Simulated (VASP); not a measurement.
# Where the states of Bi lie

Bismuth (Bi) in the trigonal space group R3̄m; a = 4.514 Å and c = 11.773 Å. Calculated in VASP with the PBEsol functional (9 × 9 × 9 k-points). Zero is the Fermi level.

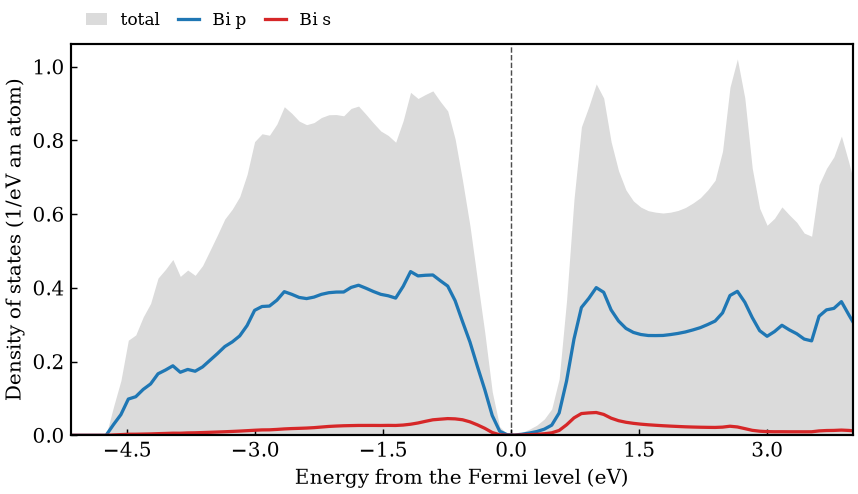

The density of states at the Fermi level is 0.00043 per eV and atom. That is little: over the 2 eV below, the mean is 0.70, so the Fermi level sits in a dip. From about −4.7 eV up to zero the filled states follow one another without a break and hold 3 electrons an atom; taken together they are mainly Bi p (about 45 %). The run's other 12 electrons an atom lie deeper. Shares are parts of the total, and like the curves by orbital they count only what lies inside spheres round the atoms. Spin–orbit coupling is left out; with Bi in the crystal it would split and shift some of these bands.

Cost of the run (VASP, SCF and DOS, PBEsol, Bi, 2 atoms, k-mesh 9×9×9, cutoff 400 eV): 38 s of wall time on 2 MPI ranks of AMD EPYC 7R13 (Zen 3), shared host.
